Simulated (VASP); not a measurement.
## Local probes of Ac2O3

How much do local probes of Ac2O3 depend on the functional? The cell has space group P-3m1. The start is a cell from a database of measured crystal structures.

Method: LDA; plane waves and PAW (Ac, O), in the first sound run; inputs show where later runs differ, in VASP 6.6.1.

The database entry behind the starting cell is an old determination (1949), so it need not match the best structure at ambient conditions.

## Step 1: Set-up

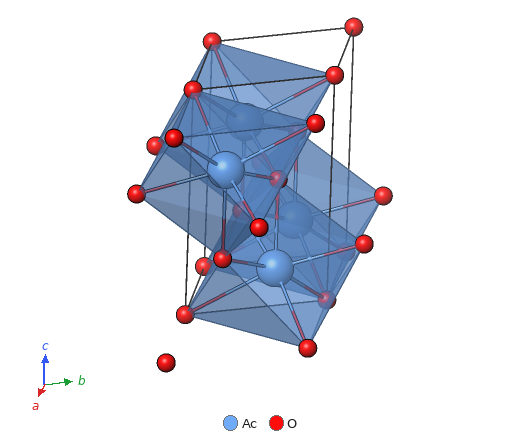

The starting structure, seen slightly off an axis (actinium blue, oxygen red). 2×1×1 cells are drawn. Bonds to atoms that aren't drawn are left out. Some periodic images of atoms are drawn too.

Structure file:

```cif
data_structure
_symmetry_space_group_name_H-M 'P 1'
_symmetry_Int_Tables_number 1
_cell_length_a 4.0800
_cell_length_b 4.0800
_cell_length_c 6.3000
_cell_angle_alpha 90.000
_cell_angle_beta 90.000
_cell_angle_gamma 120.000
_cell_volume 90.82
loop_
_atom_site_label
_atom_site_type_symbol
_atom_site_fract_x
_atom_site_fract_y
_atom_site_fract_z
_atom_site_occupancy
Ac1 Ac 0.66667 0.33333 0.76500 1
Ac2 Ac 0.33333 0.66667 0.23500 1
O3 O 0.66667 0.33333 0.37000 1
O4 O 0.33333 0.66667 0.63000 1
O5 O 0.00000 0.00000 0.00000 1
```

## Step 2: Local probes at LDA

Field gradients probe the charge near the nuclei, so LASPH is on and the cutoff is at least 1.4 times the default of the data sets; this run is at LDA.

The input, INCAR:

```
SYSTEM = Ac2O3
PREC = Accurate
ENCUT = 560
EDIFF = 1E-07
NELM = 100
ISMEAR = -1
SIGMA = 0.05
LREAL = .FALSE.
ALGO = Normal
GGA = CA
NBANDS = 26
LASPH = .TRUE.
LORBIT = 11
LWAVE = .FALSE.
LCHARG = .FALSE.
KPAR = 4
LEFG = .TRUE.
ICORELEVEL = 1
```

The input, POSCAR:

```
Ac2O3
1.0
    4.0800000000      0.0000000000      0.0000000000
   -2.0400000000      3.5333836474      0.0000000000
    0.0000000000      0.0000000000      6.3000000000
Ac O
2 3
Direct
    0.6666666667      0.3333333333      0.7650000000
    0.3333333333      0.6666666667      0.2350000000
    0.6666666667      0.3333333333      0.3700000000
    0.3333333333      0.6666666667      0.6300000000
    0.0000000000      0.0000000000      0.0000000000
```

The input, KPOINTS:

```
Automatic mesh
0
Gamma
9 9 4
0 0 0
```

The projector-augmented-wave data sets are Ac and O (PBE family, release 64).

Run with:

```console
> mpirun -np 4 vasp_std
```

The log of the run:

```text
[banner, memory and clock lines left out]
running    4 mpi-ranks, on    1 nodes
 distrk:  each k-point on    1 cores,    4 groups
 distr:  one band on    1 cores,    1 groups

 POSCAR found type information on POSCAR AcO
 POSCAR found :  2 types and       5 ions
|                                                                             |
|               ----> ADVICE to this user running VASP <----                  |
|                                                                             |
|     You enforced a specific xc type in the INCAR file but a different       |
|     [... a line on the potential file left out ...]
|     I HOPE YOU KNOW WHAT YOU ARE DOING!                                     |
|                                                                             |

 LDA part: xc-table for (Slater(with rela. corr.)+CA(PZ))
 , standard interpolation
 POSCAR, INCAR and KPOINTS ok, starting setup
 FFT: planning ... GRIDC
 FFT: planning ... GRID_SOFT
 FFT: planning ... GRID
 WAVECAR not read
 entering main loop
       N       E                     dE             d eps       ncg     rms          rms(c)
DAV:   1     0.512533437519E+03    0.51253E+03   -0.17609E+04  2236   0.157E+03
DAV:   2     0.648163136218E+02   -0.44772E+03   -0.43929E+03  2628   0.422E+02
DAV:   3    -0.434161966650E+02   -0.10823E+03   -0.10475E+03  3730   0.177E+02
DAV:   4    -0.492482351196E+02   -0.58320E+01   -0.58146E+01  3376   0.459E+01
DAV:   5    -0.494744376502E+02   -0.22620E+00   -0.22598E+00  4248   0.811E+00    0.262E+01
DAV:   6    -0.436321766646E+02    0.58423E+01   -0.39954E+01  2422   0.332E+01    0.226E+01
DAV:   7    -0.435788132876E+02    0.53363E-01   -0.48910E+00  3376   0.143E+01    0.128E+01
DAV:   8    -0.435075694708E+02    0.71244E-01   -0.10068E+00  2720   0.633E+00    0.194E+00
DAV:   9    -0.434603037087E+02    0.47266E-01   -0.23159E-01  2852   0.313E+00    0.355E-01
DAV:  10    -0.434627686527E+02   -0.24649E-02   -0.38942E-02  3480   0.107E+00    0.195E-01
DAV:  11    -0.434629057433E+02   -0.13709E-03   -0.67794E-03  3246   0.592E-01    0.114E-01
DAV:  12    -0.434627096825E+02    0.19606E-03   -0.18657E-03  3408   0.314E-01    0.315E-02
DAV:  13    -0.434627224514E+02   -0.12769E-04   -0.18335E-04  2864   0.878E-02    0.235E-02
DAV:  14    -0.434627161870E+02    0.62644E-05   -0.37950E-05  3816   0.404E-02    0.837E-03
DAV:  15    -0.434627155239E+02    0.66308E-06   -0.12036E-05  3056   0.201E-02    0.328E-03
DAV:  16    -0.434627155912E+02   -0.67283E-07   -0.11492E-06  3232   0.704E-03    0.148E-03
DAV:  17    -0.434627155677E+02    0.23508E-07   -0.13305E-07  1696   0.249E-03
ion   1
     0.0000000    -0.0000000     0.0000000     0.2640529     0.0000000     0.0000000
     0.0000709    -0.0000000     0.0000000     0.2640529     0.0000000     0.0000000
     0.0000976    -0.0000000     0.0000000     0.2640529     0.0000000     0.0000000
     0.0001345    -0.0000000     0.0000000     0.2640529     0.0000000     0.0000000
     0.0001852    -0.0000000     0.0000000     0.2640529     0.0000000     0.0000000

     0.0000000    -0.0000000    -0.0000000  -183.8029221     0.0000000     0.0000002
     0.0000709    -0.0000000    -0.0000000  -183.3237849     0.0000000     0.0000002
     0.0000976    -0.0000000    -0.0000000  -183.1084012     0.0000000     0.0000002
     0.0001345    -0.0000000    -0.0000000  -182.7880505     0.0000000     0.0000002
     0.0001852    -0.0000000    -0.0000000  -182.3137214     0.0000000     0.0000002

ion   2
     0.0000000    -0.0000000     0.0000000     0.2640529     0.0000000     0.0000000
     0.0000709    -0.0000000     0.0000000     0.2640529     0.0000000     0.0000000
     0.0000976    -0.0000000     0.0000000     0.2640529     0.0000000     0.0000000
     0.0001345    -0.0000000     0.0000000     0.2640529     0.0000000     0.0000000
     0.0001852    -0.0000000     0.0000000     0.2640529     0.0000000     0.0000000

     0.0000000    -0.0000000    -0.0000000  -183.8029221     0.0000000     0.0000002
     0.0000709    -0.0000000    -0.0000000  -183.3237849     0.0000000     0.0000002
     0.0000976    -0.0000000    -0.0000000  -183.1084012     0.0000000     0.0000002
     0.0001345    -0.0000000    -0.0000000  -182.7880505     0.0000000     0.0000002
     0.0001852    -0.0000000    -0.0000000  -182.3137214     0.0000000     0.0000002

ion   3
     0.0000000    -0.0000000     0.0000000    -3.5470842     0.0000000     0.0000000
     0.0000293    -0.0000000     0.0000000    -3.5470842     0.0000000     0.0000000
     0.0000403    -0.0000000     0.0000000    -3.5470842     0.0000000     0.0000000
     0.0000555    -0.0000000     0.0000000    -3.5470841     0.0000000     0.0000000
     0.0000765    -0.0000000     0.0000000    -3.5470840     0.0000000     0.0000000

     0.0000000    -0.0000000     0.0000000   -10.2348553     0.0000000     0.0000000
     0.0000293    -0.0000000     0.0000000   -10.2348528     0.0000000     0.0000000
     0.0000403    -0.0000000     0.0000000   -10.2348511     0.0000000     0.0000000
     0.0000555    -0.0000000     0.0000000   -10.2348482     0.0000000     0.0000000
     0.0000765    -0.0000000     0.0000000   -10.2348433     0.0000000     0.0000000

ion   4
     0.0000000    -0.0000000     0.0000000    -3.5470842     0.0000000     0.0000000
     0.0000293    -0.0000000     0.0000000    -3.5470842     0.0000000     0.0000000
     0.0000403    -0.0000000     0.0000000    -3.5470842     0.0000000     0.0000000
     0.0000555    -0.0000000     0.0000000    -3.5470841     0.0000000     0.0000000
     0.0000765    -0.0000000     0.0000000    -3.5470840     0.0000000     0.0000000

     0.0000000    -0.0000000     0.0000000   -10.2348553     0.0000000     0.0000000
     0.0000293    -0.0000000     0.0000000   -10.2348528     0.0000000     0.0000000
     0.0000403    -0.0000000     0.0000000   -10.2348511     0.0000000     0.0000000
     0.0000555    -0.0000000     0.0000000   -10.2348482     0.0000000     0.0000000
     0.0000765    -0.0000000     0.0000000   -10.2348433     0.0000000     0.0000000

ion   5
     0.0000000    -0.0000000    -0.0000000     2.4911128    -0.0000000     0.0000000
     0.0000293    -0.0000000    -0.0000000     2.4911128    -0.0000000     0.0000000
     0.0000403    -0.0000000    -0.0000000     2.4911128    -0.0000000     0.0000000
     0.0000555    -0.0000000    -0.0000000     2.4911128    -0.0000000     0.0000000
     0.0000765    -0.0000000    -0.0000000     2.4911127    -0.0000000     0.0000000

     0.0000000    -0.0000000    -0.0000000     7.5842327    -0.0000000     0.0000000
     0.0000293    -0.0000000    -0.0000000     7.5842308    -0.0000000     0.0000000
     0.0000403    -0.0000000    -0.0000000     7.5842295    -0.0000000     0.0000000
     0.0000555    -0.0000000    -0.0000000     7.5842273    -0.0000000     0.0000000
     0.0000765    -0.0000000    -0.0000000     7.5842236    -0.0000000     0.0000000

   1 F= -.43462716E+02 E0= -.43462716E+02  d E =-.818548E-10
```

Run time: 39 s. Hardware: 4 MPI ranks of Intel Xeon Platinum 8259CL at 2.50GHz (Skylake/Cascade Lake), shared host; peak memory 1 GiB.

Lines that name or quote the potential files are left out of all logs, and their timing lines are given in words.

From OUTCAR (step 2):

```text
ion  position               nearest neighbor table
   1  0.667  0.333  0.765-   3 2.49   4 2.50   4 2.50   4 2.50   5 2.78   5 2.78   5 2.78
   2  0.333  0.667  0.235-   4 2.49   3 2.50   3 2.50   3 2.50   5 2.78   5 2.78   5 2.78
   3  0.667  0.333  0.370-   1 2.49   2 2.50   2 2.50   2 2.50
   4  0.333  0.667  0.630-   2 2.49   1 2.50   1 2.50   1 2.50
   5  0.000  0.000  0.000-   1 2.78   2 2.78   2 2.78   1 2.78   1 2.78   2 2.78

  LATTYP: Found a hexagonal cell.
 ALAT       =     4.0800000000
 C/A-ratio  =     1.5441176471

 Subroutine GETGRP returns: Found 12 space group operations
 (whereof 12 operations were pure point group operations)

The static configuration has the point symmetry D_3d.

 Found     43 irreducible k-points:

   k-points           NKPTS =     43   k-points in BZ     NKDIM =     43   number of bands    NBANDS=     26

   dimension x,y,z NGX =    32 NGY =   32 NGZ =   50
   dimension x,y,z NGXF=    64 NGYF=   64 NGZF=  100

   ENCUT  =  560.0 eV  41.16 Ry    6.42 a.u.   7.87  7.87 12.16*2*pi/ulx,y,z

   NELECT =      40.0000    total number of electrons

 k-points in reciprocal lattice and weights: Automatic mesh
   0.00000000  0.00000000  0.00000000       0.003
   0.11111111  0.00000000  0.00000000       0.019
   0.22222222  0.00000000  0.00000000       0.019
   0.33333333  0.00000000  0.00000000       0.019
   0.44444444  0.00000000  0.00000000       0.019
   0.11111111  0.11111111  0.00000000       0.019
   0.22222222  0.11111111  0.00000000       0.037
   0.33333333  0.11111111  0.00000000       0.037
   0.44444444  0.11111111  0.00000000       0.019
[...]
0.33333333  0.22222222  0.50000000       0.037
   0.33333333  0.33333333  0.50000000       0.006

 the core state eigenenergies are
   1-  1s-107044.9130  2s -19746.0440  2p -16568.8645  3s  -4913.8430  3p  -4024.7138
       3d  -3216.7434  4s  -1210.8518  4p   -920.2186  4d   -615.2210  4f   -287.0699
       5s   -249.0323  5p   -161.4406  5d    -66.5679
   2-  1s-107044.9130  2s -19746.0440  2p -16568.8645  3s  -4913.8430  3p  -4024.7138
       3d  -3216.7434  4s  -1210.8518  4p   -920.2186  4d   -615.2210  4f   -287.0699
       5s   -249.0323  5p   -161.4406  5d    -66.5679
   3-  1s   -498.9995
   4-  1s   -498.9995
   5-  1s   -499.3450

 E-fermi :   5.6340

 k-point     1 :       0.0000    0.0000    0.0000
  band No.  band energies     occupation
    ...
     16       2.6140      2.00000
     17       2.6140      2.00000
     18       3.8216      2.00000
     19       3.8216      2.00000
     20       4.2707      2.00000
     21       8.0265      0.00000
     22       9.0428      0.00000
     23       9.0428      0.00000
     24       9.8588      0.00000
     25      10.3098      0.00000
    ...

 k-point     2 :       0.1111    0.0000    0.0000
  band No.  band energies     occupation
    ...
     16       2.6898      2.00000
     17       3.0713      2.00000
     18       3.6229      2.00000
     19       3.8676      2.00000
     20       4.1905      2.00000
     21       8.4821      0.00000
     22       8.8871      0.00000
     23       9.2031      0.00000
     24       9.5969      0.00000
     25      10.4842      0.00000
    ...

 k-point     3 :       0.2222    0.0000    0.0000
  band No.  band energies     occupation
    ...
     16       2.9889      2.00000
     17       3.0828      2.00000
     18       3.7532      2.00000
     19       4.0023      2.00000
     20       4.0066      2.00000
     21       8.5212      0.00000
     22       9.2809      0.00000
     23       9.5026      0.00000
     24       9.6397      0.00000
     25      10.7682      0.00000
    ...

  Total       -3.5233069     -3.5233069     -4.1513569     -0.0000000      0.0000000      0.0000000
  in kB      -62.1540662    -62.1540662    -73.2333908     -0.0000000      0.0000000      0.0000000
  external PRESSURE =     -65.8471744 kB  Pullay stress =       0.0000000 kB

  energy-cutoff  :      560.00
  volume of cell :       90.82
      direct lattice vectors                 reciprocal lattice vectors
     4.080000000  0.000000000  0.000000000     0.245098039  0.141507419  0.000000000
    -2.040000000  3.533383647  0.000000000     0.000000000  0.283014838  0.000000000
     0.000000000  0.000000000  6.300000000     0.000000000  0.000000000  0.158730159

 POSITION                                       TOTAL-FORCE (eV/Angst)
 -----------------------------------------------------------------------------------
      2.04000      1.17779      4.81950        -0.000000      0.000000     -1.799884
     -0.00000      2.35559      1.48050         0.000000      0.000000      1.799884
      2.04000      1.17779      2.33100        -0.000000     -0.000000     -0.919422
     -0.00000      2.35559      3.96900         0.000000      0.000000      0.919422
      0.00000      0.00000      0.00000         0.000000      0.000000      0.000000
 -----------------------------------------------------------------------------------
    total drift:                               -0.000000      0.000000      0.000000

  FREE ENERGIE OF THE ION-ELECTRON SYSTEM (eV)
  ---------------------------------------------------
  free  energy   TOTEN  =       -43.4627155677 eV

  energy  without entropy=      -43.4627155676  energy(sigma->0) =      -43.46271557

 Electric field gradients after diagonalization (V/A^2)
 (convention: |V_zz| > |V_xx| > |V_yy|)
----------------------------------------------------------------------
 ion       V_xx      V_yy      V_zz     asymmetry (V_yy - V_xx)/ V_zz
----------------------------------------------------------------------
   1    -116.091  -116.091   232.182       0.000
   2    -116.091  -116.091   232.182       0.000
   3      -6.350    -6.348    12.698       0.000
   4      -6.350    -6.348    12.698       0.000
   5       4.864     4.858    -9.722       0.001
----------------------------------------------------------------------

 total charge
# of ion       s       p       d       f       tot
--------------------------------------------------
    1        2.055   5.646   0.529   0.195   8.426
    2        2.055   5.646   0.529   0.195   8.426
    3        1.550   3.424   0.000   0.000   4.974
    4        1.550   3.424   0.000   0.000   4.974
    5        1.542   3.368   0.000   0.000   4.910
--------------------------------------------------
tot          8.752  21.508   1.058   0.391  31.709

[... 3 further parts left out ...]
```

These are scalar-relativistic Kohn-Sham levels of the ground state, with no core hole, so they are not binding energies. The atoms bear forces, and field gradients depend strongly on their positions. The PAW data sets were made with PBE, a small mismatch for LDA.

Numbers from this step:

```
free energy (TOTEN) : -43.46 eV
Fermi energy        : 5.634 eV
pressure            : -6.585 GPa
```

The two shallowest core shells; atoms whose shallowest level rounds to another's at 0.01 eV are left out. Core levels, by row:

```csv
atom,shell,level below the valence-band top (eV)
Ac1,5p,166.1
Ac1,5d,71.19
O3,1s,503.6
O5,1s,504
```

Electric field gradients, by row:

```csv
atom,Vxx (V/Å²),Vyy (V/Å²),Vzz (V/Å²),asymmetry
Ac1,-116.1,-116.1,232.2,0
Ac2,-116.1,-116.1,232.2,0
O3,-6.35,-6.348,12.7,0
O4,-6.35,-6.348,12.7,0
O5,4.864,4.858,-9.722,0.001
```

The largest gradient is 232.2 V/Å², at Ac1.

(Continued in part 2 of 2.)

[Lines on the potential files, build, host, timing and source positions are cut from VASP's logs without a mark.]

[Logs are printed without paths, hosts, clocks, repeated set-up lines and the standing remarks that a program may print on its own settings, such as how far it seeks lower states.]

[Hosts, paths, dates, database ids (printed as entryN), source tags and the programs' standing remarks are cut or masked in the printed files.]
